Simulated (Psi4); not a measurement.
# C3H8O (1-propanol) at MP2/cc-pVDZ

What is the energy change on altering one bond length of C3H8O (1-propanol) at MP2/cc-pVDZ? 

The results are computed with Psi4 1.11.

1 further run of the same task is left out (set aside as unsound or not needed).

**Experimental background.**

The rotational constants of the Aa conformer, in which both the CCCO chain and the hydroxyl group are anti, are $A = 26401.4765 \pm 0.0025$ MHz, $B = 3802.15318 \pm 0.00036$ MHz and $C = 3549.45833 \pm 0.00049$ MHz in the ground state, from a fit of rotational spectra with Watson's A-reduced Hamiltonian in representation I$^r$ [1]. They include zero-point vibrational averaging, which typically puts such constants below those of the equilibrium structure by roughly 1 %, far more than the fitted uncertainties.

The dipole moment of the same conformer was measured through the Stark effect in a supersonic expansion, with a cavity Fourier transform microwave spectrometer; the components are $|\mu_a| = 0.3589 \pm 0.0007$ D and $|\mu_b| = 1.2820 \pm 0.0013$ D, with $\mu_c$ zero, and the total is $1.3312 \pm 0.0013$ D [1]. For the Ga conformer, with a gauche chain, a total of $1.4145 \pm 0.0017$ D is quoted from earlier Stark work [1]. The difference of 0.083 D is one between conformers, so each total needs a calculation at its own geometry.

Sources

[1] "Electric Dipole Moments from Stark Effect in Supersonic Expansion: n-Propanol, n-Butanol, and n-Butyl Cyanide" (2023, doi:10.3390/molecules28041692)

This is context; the session makes no direct comparison.

## Step 1: Starting point

C3H8O: 12 atoms, total charge 0, spin state singlet. As SMILES, `CCCO`. Geometry: relaxed at PBE0-D4/def2-TZVP. This is one conformer, not always the lowest.

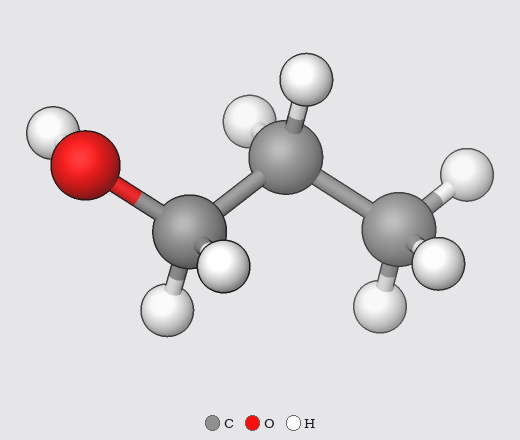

Viewed from a chosen angle; carbon grey, oxygen red, hydrogen white.

## Step 2: A single-point energy at MP2/cc-pVDZ

File input.json:

```json
{
  "schema_name": "qcschema_input",
  "schema_version": 1,
  "molecule": {
    "schema_name": "qcschema_molecule",
    "schema_version": 2,
    "symbols": ["C", "C", "C", "O", "H", "H", "H", "H", "H", "H", "H", "H"],
    "geometry": [-1.83133359, 2.152776, -0.47337639, -0.30594666, 0.21505083, 0.99550772, 1.51574932, -1.23021171, -0.67746682, 3.02866406, -2.96951563, 0.66499462, -2.94060282, 1.25874657, -1.97022846, -3.1422366, 3.16736996, 0.75437867, -0.59809832, 3.55174025, -1.36324843, -1.58680303, -1.12986725, 1.91826099, 0.7713862, 1.13251287, 2.50388712, 0.46770722, -2.17809833, -2.20342066, 2.835912, 0.08050233, -1.57792131, 1.9313001, -4.1551298, 1.49288364],
    "molecular_charge": 0,
    "molecular_multiplicity": 1,
    "fix_symmetry": "c1"
  },
  "driver": "energy",
  "model": {
    "method": "mp2",
    "basis": "cc-pVDZ"
  },
  "keywords": {
    "reference": "rhf",
    "puream": true,
    "e_convergence": 1e-09,
    "d_convergence": 1e-08,
    "scf_type": "pk",
    "num_frozen_docc": 4,
    "mp2_type": "conv"
  }
}
```

The run is started by

```
$ psi4 --qcschema input.json -n 1 --memory 1600MB
```

stdout:

```text
[...]
  Running in c1 symmetry.
[...]
  Nuclear repulsion =  130.787040630668145
[...]
  Multiplicity = 1
[...]
  Nalpha       = 17
  Nbeta        = 17
[...]
    Number of basis functions: 96
[...]
   @RHF iter   1:  -193.00120354492989   -5.61866e-01   4.85927e-03 ADIIS/DIIS
[...]
   @RHF iter  11:  -193.12984086473449   -5.28644e-12   5.95294e-09 DIIS
[...]
    Orbital Energies [Eh]
    ---------------------
    Doubly Occupied:
       1A    -20.548377     2A    -11.272364     3A    -11.225551
       4A    -11.224887     5A     -1.354878     6A     -1.056090
       7A     -0.915373     8A     -0.815332     9A     -0.686737
      10A     -0.632160    11A     -0.595531    12A     -0.584067
      13A     -0.543472    14A     -0.500344    15A     -0.495823
      16A     -0.466382    17A     -0.430016
[...]
  @RHF Final Energy:  -193.12984086473449
   => Energetics <=
    Nuclear Repulsion Energy =            130.7870406306681446
    One-Electron Energy =                -521.1389932695144580
    Two-Electron Energy =                 197.2221117741118519
    Total Energy =                       -193.1298408647344900
[...]
 Multipole Moments:
 ------------------------------------------------------------------------------------
     Multipole            Electronic (a.u.)      Nuclear  (a.u.)        Total (a.u.)
 ------------------------------------------------------------------------------------
 L = 1.  Multiply by 2.5417464519 to convert [e a0] to [Debye]
 Dipole X            :          2.9774840           -3.6735455           -0.6960615
 Dipole Y            :         -2.9340433            2.9724535            0.0384103
 Dipole Z            :          0.7841708           -0.7696612            0.0145097
 Magnitude           :                                                    0.6972715
[...]
	SCS-MP2 Total Energy (a.u.)        :  -193.75109799113105
	SOS-MP2 Total Energy (a.u.)        :  -193.70211895200927
	SCSN-MP2 Total Energy (a.u.)       :  -193.38845019129758
[...]
	SOS-PI-MP2 Total Energy (a.u.)     :  -193.79749863322175
[...]
	MP2 Total Energy (a.u.)            :  -193.75367638816221
[...]
```

The result, in JSON:

```text
{
 "driver": "energy",
 "model": {
  "method": "mp2",
  "basis": "cc-pVDZ"
 },
 "success": true,
 "return_result": -193.7536763881622,
 "properties": {
  "calcinfo_nbasis": 96,
  "calcinfo_nmo": 96,
  "calcinfo_nalpha": 17,
  "calcinfo_nbeta": 17,
  "calcinfo_natom": 12,
  "nuclear_repulsion_energy": 130.78704063066814,
  "return_energy": -193.7536763881622,
  "scf_one_electron_energy": -521.1389932695145,
  "scf_two_electron_energy": 197.22211177411185,
  "scf_dipole_moment": [-0.6960615268581587, 0.03841026551205129, 0.014509694352103919],
  "scf_total_energy": -193.1298408647345,
  "scf_iterations": 11,
  "mp2_same_spin_correlation_energy": -0.14693711736538206,
  "mp2_opposite_spin_correlation_energy": -0.4768984060623239,
  "mp2_singles_energy": 0.0,
  "mp2_doubles_energy": -0.623835523427706,
  "mp2_correlation_energy": -0.6238355234277151,
  "mp2_total_energy": -193.7536763881622
 }
}
```

Wall time 15 s (1 thread of Intel Xeon Platinum 8259CL at 2.50GHz (Skylake/Cascade Lake), shared host); peak memory 0.54 GiB.

## Step 3: The distorted shape, same level

File run.py:

```python
import psi4

psi4.set_memory(1600000000)
psi4.set_num_threads(1)
psi4.core.set_output_file('output.dat', False)

mol = psi4.geometry("""
C     -0.504541     1.641119    -0.600980
C      0.302659     0.615719     0.176320
C      1.266659    -0.149081    -0.708980
O      2.067259    -1.069481     0.001420
H     -1.091541     1.168019    -1.393080
H     -1.198241     2.178019     0.048720
H      0.148059     2.381419    -1.071880
H     -0.375141    -0.095981     0.664620
H      0.872759     1.101219     0.974520
H      0.712059    -0.650681    -1.516480
H      1.965259     0.544519    -1.185480
H      1.022000    -2.198800     0.790000
symmetry c1
""")

options = {'puream': True, 'e_convergence': 1e-09, 'd_convergence': 1e-08, 'scf_type': 'pk', 'num_frozen_docc': 4, 'mp2_type': 'conv'}
psi4.set_options(options)

E = psi4.energy("mp2/cc-pVDZ")
print(f'mp2/cc-pVDZ energy: {E:.10f} Eh')
for k, v in sorted(psi4.core.scalar_variables().items()):
    print(f'{k:45s} {v:18.10f}')
```

The run is started by

```
$ python run.py
```

output.dat:

```text
[...]
  Running in c1 symmetry.
[...]
  Nuclear repulsion =  128.104952433454969
[...]
  Multiplicity = 1
[...]
  Nalpha       = 17
  Nbeta        = 17
[...]
    Number of basis functions: 96
[...]
   @RHF iter   1:  -192.74061976710948   -7.28456e-01   5.64385e-03 ADIIS/DIIS
[...]
   @RHF iter  15:  -192.95872147392578   -3.73745e-11   4.55158e-09 DIIS
[...]
    Orbital Energies [Eh]
    ---------------------
    Doubly Occupied:
       1A    -20.603244     2A    -11.277659     3A    -11.226360
       4A    -11.225591     5A     -1.309071     6A     -1.052972
       7A     -0.904298     8A     -0.805423     9A     -0.654581
      10A     -0.606821    11A     -0.596023    12A     -0.568843
      13A     -0.526780    14A     -0.501432    15A     -0.483904
      16A     -0.434601    17A     -0.411107
[...]
  @RHF Final Energy:  -192.95872147392578
   => Energetics <=
    Nuclear Repulsion Energy =            128.1049524334549687
    One-Electron Energy =                -515.7499306203727656
    Two-Electron Energy =                 194.6862567129920194
    Total Energy =                       -192.9587214739257774
[...]
 Multipole Moments:
 ------------------------------------------------------------------------------------
     Multipole            Electronic (a.u.)      Nuclear  (a.u.)        Total (a.u.)
 ------------------------------------------------------------------------------------
 L = 1.  Multiply by 2.5417464519 to convert [e a0] to [Debye]
 Dipole X            :          3.3271140           -4.0505516           -0.7234377
 Dipole Y            :         -2.4184068            2.5651285            0.1467216
 Dipole Z            :          0.4230313           -0.4852342           -0.0622029
 Magnitude           :                                                    0.7407823
[...]
	SCS-MP2 Total Energy (a.u.)        :  -193.61725370858829
	SOS-MP2 Total Energy (a.u.)        :  -193.56671947266079
	SCSN-MP2 Total Energy (a.u.)       :  -193.22554223962300
[...]
	SOS-PI-MP2 Total Energy (a.u.)     :  -193.66805247244997
[...]
	MP2 Total Energy (a.u.)            :  -193.61698918065412
[...]
```

Standard output:

```text
mp2/cc-pVDZ energy: -193.6169891807 Eh
CURRENT CORRELATION ENERGY                         -0.6582677067
CURRENT ENERGY                                   -193.6169891807
CURRENT REFERENCE ENERGY                         -192.9587214739
DD SOLVATION ENERGY                                 0.0000000000
HF KINETIC ENERGY                                 192.4556316553
HF POTENTIAL ENERGY                              -385.4143531293
HF TOTAL ENERGY                                  -192.9587214739
HF VIRIAL RATIO                                     2.0026140561
MP2 CORRELATION ENERGY                             -0.6582677067
MP2 DOUBLES ENERGY                                 -0.6582677067
MP2 OPPOSITE-SPIN CORRELATION ENERGY               -0.5066649989
MP2 SAME-SPIN CORRELATION ENERGY                   -0.1516027078
MP2 SINGLES ENERGY                                  0.0000000000
MP2 TOTAL ENERGY                                 -193.6169891807
NUCLEAR REPULSION ENERGY                          128.1049524335
ONE-ELECTRON ENERGY                              -515.7499306204
PCM POLARIZATION ENERGY                             0.0000000000
PE ENERGY                                           0.0000000000
SCF ITERATION ENERGY                             -192.9587214739
SCF ITERATIONS                                     15.0000000000
SCF TOTAL ENERGY                                 -192.9587214739
SCS(N)-MP2 CORRELATION ENERGY                      -0.2668207657
SCS(N)-MP2 TOTAL ENERGY                          -193.2255422396
SCS-MP2 CORRELATION ENERGY                         -0.6585322347
SCS-MP2 TOTAL ENERGY                             -193.6172537086
SCS-MP2-VDW CORRELATION ENERGY                     -0.7243325525
SCS-MP2-VDW TOTAL ENERGY                         -193.6830540265
SOS-MP2 CORRELATION ENERGY                         -0.6079979987
SOS-MP2 TOTAL ENERGY                             -193.5667194727
SOS-PI-MP2 CORRELATION ENERGY                      -0.7093309985
SOS-PI-MP2 TOTAL ENERGY                          -193.6680524724
TWO-ELECTRON ENERGY                               194.6862567130
```

It took 16 s on 1 thread of Intel Xeon Platinum 8259CL at 2.50GHz (Skylake/Cascade Lake), shared host; peak memory 0.54 GiB.

## Step 4: What came out

At MP2/cc-pVDZ, 4 core orbitals frozen:

| quantity | value |
| --- | --- |
| first shape: total energy | -193.75368 Eh |
| first shape: HOMO energy (Hartree–Fock orbitals) | -11.70 eV |
| first shape: LUMO energy (Hartree–Fock orbitals) | 4.91 eV |
| first shape: HOMO–LUMO gap (Hartree–Fock orbitals) | 16.61 eV |
| first shape: correlation energy (4 core orbitals frozen) | -623.8 mEh |
| distorted shape: total energy | -193.61699 Eh |
| distorted shape: HOMO energy (Hartree–Fock orbitals) | -11.19 eV |
| distorted shape: LUMO energy (Hartree–Fock orbitals) | 0.82 eV |
| distorted shape: HOMO–LUMO gap (Hartree–Fock orbitals) | 12.01 eV |
| distorted shape: correlation energy (4 core orbitals frozen) | -658.3 mEh |
| energy change with the O4–H12 bond stretched from 0.961 to 1.729 Å | 3.719 eV |

With the O4–H12 bond stretched from 0.961 to 1.729 Å the energy rises by 3.72 eV (359 kJ/mol). The first shape isn't relaxed at this level, so the change isn't measured from a minimum. A restricted reference can't describe the breaking bond well at this length.
